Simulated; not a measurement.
**CH8OSiSn: one molecule under many settings**

Aim: run CH8OSiSn under a spread of inputs, and see what each costs and gives.

Computed with an electronic-structure code, Gaussian basis. Level: the settings change from run to run.

## Step 1: The molecule

The geometry comes from an earlier relaxation with PBE0-D4 in a triple-zeta def2 set; it is a stationary point, not always the lowest conformer. Sn takes a core potential in def2 sets; no spin-orbit term is included.

SMILES `[SiH3]O[CH2][SnH3]`, 12 atoms, charge 0, spin multiplicity 1.

Atoms are counted from 1 here; the program's logs count them from 0.

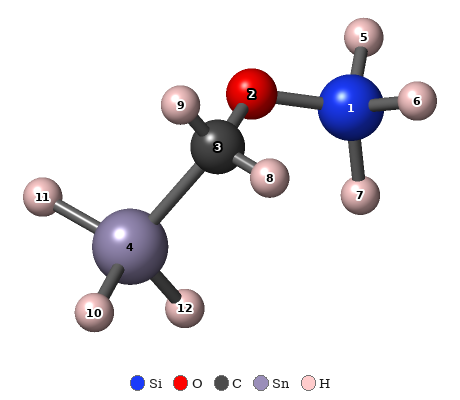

The structure; silicon blue, oxygen red, carbon dark grey, tin purple, hydrogen pink; atoms are numbered from 1 in the order of the file.

## Step 2: wB97X-V/def2-SVP

Set apart from the defaults: a point charge of 0.50 e beside it, relativity set to scalar.

in.yaml reads:

```yaml
crystal:
  periodic: [false, false, false]
  atoms:
    - {symbol: Si, position_ang: [-1.760919, 1.088680, 0.274104]}
    - {symbol: O, position_ang: [-1.096322, -0.401573, 0.067269]}
    - {symbol: C, position_ang: [0.143216, -0.767344, 0.641492]}
    - {symbol: Sn, position_ang: [1.743534, -0.675876, -0.824564]}
    - {symbol: H, position_ang: [-3.074611, 1.056493, -0.406888]}
    - {symbol: H, position_ang: [-1.922562, 1.386969, 1.724569]}
    - {symbol: H, position_ang: [-0.897857, 2.148555, -0.317702]}
    - {symbol: H, position_ang: [0.399526, -0.139969, 1.504220]}
    - {symbol: H, position_ang: [0.064631, -1.795287, 1.003138]}
    - {symbol: H, position_ang: [3.237428, -1.047693, -0.078736]}
    - {symbol: H, position_ang: [1.428247, -1.803895, -2.065120]}
    - {symbol: H, position_ang: [1.812588, 0.895639, -1.487881]}
basis:
  gaussian: {orbitals: def2-SVP, point_charges: [{charge: 0.50, position_ang: [6.642, -0.730, -0.307]}]}
hamiltonian: {xc: {name: wB97X-V}, pseudopotentials: {relativity: scalar}}
output: {forces: true}
```

Launch:

```sh
$ dft run in.yaml --threads 4 --pin off --events-out ev --progress --plain --max-ram 10444MiB
```

Log, cut to the lines that bear on the results:

```text
Functional definition: wB97X-V
  name "wB97X-V"
  cite "Mardirossian & Head-Gordon, Phys. Chem. Chem. Phys. 16, 9904 (2014) doi:10.1039/C3CP54374A"
  cite "Becke, J. Chem. Phys. 107, 8554 (1997) doi:10.1063/1.475007"
  cite "Vydrov & Van Voorhis, J. Chem. Phys. 133, 244103 (2010) doi:10.1063/1.3521275"
[...]
      + integral(e_c_pw_opposite_spin*poly(b97_u_opposite, cos0, cos1)) + vv10(b, c)
1194 factors; integrals over basis functions are off by at most 1.2e-3 eV
366 factors; integrals over basis functions are off by at most 7.0e-6 eV
[...]
mean field -16931.71341900 eV, -622.2289914206 hartree, gradient 5.3e-5 eV, S^2 0.000000; 0 other end points of the search recorded, 0 dependent functions left out
[...]
reference -16931.71341672 eV, -622.2289913370 hartree; 29, 29 occupied and 83, 83 virtual orbitals, 1194 factors
Total energy: -16931.71341672 eV, -622.2289913370 hartree
Relativity: scalar
Atom 0 at    -1.760919     1.088680     0.274104 Å, force    -0.507353     0.690329     0.057712 eV/Å
Atom 1 at    -1.096322    -0.401573     0.067269 Å, force     0.489501    -0.689470    -0.149075 eV/Å
Atom 2 at     0.143216    -0.767344     0.641492 Å, force    -0.026426     0.041529    -0.309390 eV/Å
Atom 3 at     1.743534    -0.675876    -0.824564 Å, force    -0.397799     0.020664    -0.112921 eV/Å
Atom 4 at    -3.074611     1.056493    -0.406888 Å, force    -0.059214     0.030090    -0.026266 eV/Å
Atom 5 at    -1.922562     1.386969     1.724569 Å, force     0.004467     0.011145     0.088720 eV/Å
Atom 6 at    -0.897857     2.148555    -0.317702 Å, force     0.091472     0.066937    -0.053041 eV/Å
Atom 7 at     0.399526    -0.139969     1.504220 Å, force     0.077138     0.179022     0.308488 eV/Å
Atom 8 at     0.064631    -1.795287     1.003138 Å, force     0.013016    -0.337586     0.140466 eV/Å
Atom 9 at     3.237428    -1.047693    -0.078736 Å, force     0.208519    -0.016722     0.045618 eV/Å
Atom 10 at     1.428247    -1.803895    -2.065120 Å, force     0.069546    -0.007327     0.006667 eV/Å
Atom 11 at     1.812588     0.895639    -1.487881 Å, force     0.070914     0.016248     0.001341 eV/Å
Dipole moment:    -0.079248     0.059941     0.177940 e Å
```

Run time: 3.8 s. Hardware: 4 threads of Intel Xeon Platinum 8488C, shared host; peak memory 0.38 GiB.

Largest force 0.859 eV/Å, dipole 0.98 D.

## Step 3: PBE-QIDH/STO-3G

Options: the search for lower states set to off.

Changes to in.yaml since step 2:

```diff
@@ -16,4 +16,4 @@
 basis:
-  gaussian: {orbitals: def2-SVP, point_charges: [{charge: 0.50, position_ang: [6.642, -0.730, -0.307]}]}
-hamiltonian: {xc: {name: wB97X-V}, pseudopotentials: {relativity: scalar}}
-output: {forces: true}
+  gaussian: {orbitals: STO-3G}
+hamiltonian: {xc: {name: PBE-QIDH}}
+scf: {lower_state_search: off}
```

The command is unchanged.

Log, cut to the lines that bear on the results:

```text
Functional definition: PBE-QIDH
  name "PBE-QIDH"
  cite "Brémond, Sancho-García, Pérez-Jiménez & Adamo, J. Chem. Phys. 141, 031101 (2014) doi:10.1063/1.4890314"
  cite "Perdew, Burke & Ernzerhof, Phys. Rev. Lett. 77, 3865 (1996) doi:10.1103/PhysRevLett.77.3865"
[...]
713 factors; integrals over basis functions are off by at most 3.7e-5 eV
[...]
mean field -173253.91980730 eV, -6366.9641171937 hartree, gradient 7.8e-7 eV, S^2 0.000000; 0 other end points of the search recorded, 0 dependent functions left out
25 core orbitals not correlated: weight in the atoms' cores, before any rotation towards them, 1.000 or more for the frozen orbitals, at most 0.000 for the correlated occupied ones
reference -173253.91981489 eV, -6366.9641174726 hartree; 18, 18 occupied and 11, 11 virtual orbitals, 713 factors
second order -5.35567427 eV of doubles, -0.00000000 eV of singles
Total energy: -173255.70503965 eV, -6367.0297232724 hartree
Checks for a lower state left out: stability, starts, cluster_reference, orbital_swaps, neighbouring_geometries, increment
```

Wall time 0.45 s (4 threads of Intel Xeon Platinum 8488C, shared host).

## Step 4: r2SCAN0/def2-TZVPP

This run has charge +1, multiplicity 2.

Changes to in.yaml since step 3:

```diff
@@ -16,4 +16,6 @@
 basis:
-  gaussian: {orbitals: STO-3G}
-hamiltonian: {xc: {name: PBE-QIDH}}
-scf: {lower_state_search: off}
+  gaussian: {orbitals: def2-TZVPP}
+total_charge: 1
+magnetization: {spin_polarized: true, initial_magnetization: 1}
+hamiltonian: {xc: {name: r2SCAN0}}
+output: {forces: true}
```

Same command.

Log, cut to the lines that bear on the results:

```text
Functional definition: r2SCAN0
  name "r2SCAN0"
  cite "Bursch, Neugebauer, Ehlert & Grimme, J. Chem. Phys. 156, 134105 (2022) doi:10.1063/5.0086040"
  cite "Furness, Kaplan, Ning, Perdew & Sun, J. Phys. Chem. Lett. 11, 8208 (2020) doi:10.1021/acs.jpclett.0c02405"
  cite "Furness, Kaplan, Ning, Perdew & Sun, J. Phys. Chem. Lett. 11, 9248 (2020) doi:10.1021/acs.jpclett.0c03077"
  parent r2scan
[...]
1555 factors; their error is unknown
[...]
mean field -16914.02025081 eV, -621.5787794825 hartree, gradient 7.3e-5 eV, S^2 0.757278; 0 other end points of the search recorded, 0 dependent functions left out
[...]
reference -16914.02026692 eV, -621.5787800745 hartree; 29, 28 occupied and 237, 238 virtual orbitals, 1555 factors
Total energy: -16914.02026692 eV, -621.5787800745 hartree
Atom 0 at    -1.760919     1.088680     0.274104 Å, force    -1.791394     2.641218     0.102078 eV/Å
[...]
Atom 2 at     0.143216    -0.767344     0.641492 Å, force    -3.946302     0.435230     1.475715 eV/Å
Atom 3 at     1.743534    -0.675876    -0.824564 Å, force     1.938723    -0.044078    -2.046245 eV/Å
Atom 4 at    -3.074611     1.056493    -0.406888 Å, force     0.331976    -0.182155     0.080754 eV/Å
Atom 5 at    -1.922562     1.386969     1.724569 Å, force     0.240561    -0.363550    -0.184426 eV/Å
Atom 6 at    -0.897857     2.148555    -0.317702 Å, force     0.153621    -0.419927     0.015535 eV/Å
Atom 7 at     0.399526    -0.139969     1.504220 Å, force     0.287265     0.327493    -0.528932 eV/Å
Atom 8 at     0.064631    -1.795287     1.003138 Å, force     0.327269    -0.259687    -0.773931 eV/Å
Atom 9 at     3.237428    -1.047693    -0.078736 Å, force    -0.514671     0.008838     0.334879 eV/Å
Atom 10 at     1.428247    -1.803895    -2.065120 Å, force    -0.278583     0.087384     0.388506 eV/Å
Atom 11 at     1.812588     0.895639    -1.487881 Å, force    -0.367311    -0.092763     0.373886 eV/Å
Dipole moment:    -0.348591     0.100322     0.511874 e Å
```

It took 9 s on 4 threads of Intel Xeon Platinum 8488C, shared host; peak memory 1.1 GiB.

Largest force 4.272 eV/Å, ⟨S²⟩ 0.757.

## Step 5: B3LYP5/def2-mTZVP

This run has charge +1, multiplicity 2, density fitting with def2-universal-jkfit.

Changes to in.yaml since step 4:

```diff
@@ -16,6 +16,6 @@
 basis:
-  gaussian: {orbitals: def2-TZVPP}
+  gaussian: {orbitals: def2-mTZVP, fitting: {mean_field: def2-universal-jkfit}}
 total_charge: 1
 magnetization: {spin_polarized: true, initial_magnetization: 1}
-hamiltonian: {xc: {name: r2SCAN0}}
+hamiltonian: {xc: {name: B3LYP5}}
 output: {forces: true}
```

Same command.

Log, cut to the lines that bear on the results:

```text
Functional definition: B3LYP5
  name "B3LYP5"
  cite "Stephens, Devlin, Chabalowski & Frisch, J. Phys. Chem. 98, 11623 (1994) doi:10.1021/j100096a001"
  cite "Becke, Phys. Rev. A 38, 3098 (1988) doi:10.1103/PhysRevA.38.3098"
  cite "Lee, Yang & Parr, Phys. Rev. B 37, 785 (1988) doi:10.1103/PhysRevB.37.785"
  cite "Vosko, Wilk & Nusair, Can. J. Phys. 58, 1200 (1980) doi:10.1139/p80-159"
[...]
642 factors; integrals over basis functions are off by at most 8.8e-1 eV
[...]
mean field -16911.89960316 eV, -621.5008471189 hartree, gradient 5.3e-5 eV, S^2 0.753735; 0 other end points of the search recorded, 0 dependent functions left out
[...]
reference -16911.89993253 eV, -621.5008592229 hartree; 29, 28 occupied and 96, 97 virtual orbitals, 642 factors
Total energy: -16911.89993253 eV, -621.5008592229 hartree
[...]
Atom 2 at     0.143216    -0.767344     0.641492 Å, force    -3.351088     0.228926     1.697320 eV/Å
Atom 3 at     1.743534    -0.675876    -0.824564 Å, force     1.998748    -0.089057    -2.066392 eV/Å
Atom 4 at    -3.074611     1.056493    -0.406888 Å, force     0.250202    -0.171779     0.035872 eV/Å
Atom 5 at    -1.922562     1.386969     1.724569 Å, force     0.233709    -0.313068    -0.080852 eV/Å
Atom 6 at    -0.897857     2.148555    -0.317702 Å, force     0.206607    -0.322481    -0.014231 eV/Å
Atom 7 at     0.399526    -0.139969     1.504220 Å, force     0.277344     0.315554    -0.382582 eV/Å
Atom 8 at     0.064631    -1.795287     1.003138 Å, force     0.280401    -0.336912    -0.649688 eV/Å
Atom 9 at     3.237428    -1.047693    -0.078736 Å, force    -0.261586    -0.046354     0.430343 eV/Å
Atom 10 at     1.428247    -1.803895    -2.065120 Å, force    -0.301382    -0.074340     0.188081 eV/Å
Atom 11 at     1.812588     0.895639    -1.487881 Å, force    -0.337734     0.148188     0.258316 eV/Å
Dipole moment:    -0.387074     0.133504     0.524185 e Å
```

Wall time 1.9 s (4 threads of Intel Xeon Platinum 8488C, shared host); peak memory 0.3 GiB.

Largest force 3.906 eV/Å, ⟨S²⟩ 0.754.

## Step 6: revPBE0/def2-TZVP

Changes to in.yaml since step 5:

```diff
@@ -16,6 +16,4 @@
 basis:
-  gaussian: {orbitals: def2-mTZVP, fitting: {mean_field: def2-universal-jkfit}}
-total_charge: 1
-magnetization: {spin_polarized: true, initial_magnetization: 1}
-hamiltonian: {xc: {name: B3LYP5}}
+  gaussian: {orbitals: def2-TZVP}
+hamiltonian: {xc: {name: revPBE0}}
 output: {forces: true}
```

Launched as before.

Log, cut to the lines that bear on the results:

```text
Functional definition: revPBE0
  name "revPBE0"
  cite "Zhang & Yang, Phys. Rev. Lett. 80, 890 (1998) doi:10.1103/PhysRevLett.80.890"
  cite "Adamo & Barone, J. Chem. Phys. 110, 6158 (1999) doi:10.1063/1.478522"
  cite "Perdew, Burke & Ernzerhof, Phys. Rev. Lett. 77, 3865 (1996) doi:10.1103/PhysRevLett.77.3865"
[...]
1412 factors; their error is unknown
[...]
mean field -16922.91252388 eV, -621.9055644904 hartree, gradient 2.9e-5 eV, S^2 0.000000; 0 other end points of the search recorded, 0 dependent functions left out
[...]
reference -16922.91257954 eV, -621.9055665360 hartree; 29, 29 occupied and 168, 168 virtual orbitals, 1412 factors
Total energy: -16922.91257954 eV, -621.9055665360 hartree
Atom 0 at    -1.760919     1.088680     0.274104 Å, force    -0.073307     0.113598     0.018223 eV/Å
Atom 1 at    -1.096322    -0.401573     0.067269 Å, force    -0.100777    -0.073525    -0.067244 eV/Å
Atom 2 at     0.143216    -0.767344     0.641492 Å, force     0.081179    -0.043590     0.102896 eV/Å
Atom 3 at     1.743534    -0.675876    -0.824564 Å, force     0.078420    -0.010228    -0.050832 eV/Å
Atom 4 at    -3.074611     1.056493    -0.406888 Å, force    -0.028459     0.006471    -0.011515 eV/Å
Atom 5 at    -1.922562     1.386969     1.724569 Å, force    -0.013645     0.015296     0.021927 eV/Å
Atom 6 at    -0.897857     2.148555    -0.317702 Å, force    -0.004180     0.027081    -0.005966 eV/Å
Atom 7 at     0.399526    -0.139969     1.504220 Å, force     0.007600    -0.003442     0.019265 eV/Å
Atom 8 at     0.064631    -1.795287     1.003138 Å, force    -0.004235    -0.025458     0.016650 eV/Å
Atom 9 at     3.237428    -1.047693    -0.078736 Å, force     0.042962    -0.010340     0.015882 eV/Å
Atom 10 at     1.428247    -1.803895    -2.065120 Å, force    -0.001233    -0.029433    -0.036081 eV/Å
Atom 11 at     1.812588     0.895639    -1.487881 Å, force     0.015675     0.033568    -0.023207 eV/Å
Dipole moment:     0.066728     0.021267     0.181929 e Å
```

Run time: 2.4 s. Hardware: 4 threads of Intel Xeon Platinum 8488C, shared host; peak memory 0.54 GiB.

Largest force 0.142 eV/Å, dipole 0.94 D.

[end of part 1 of 2]
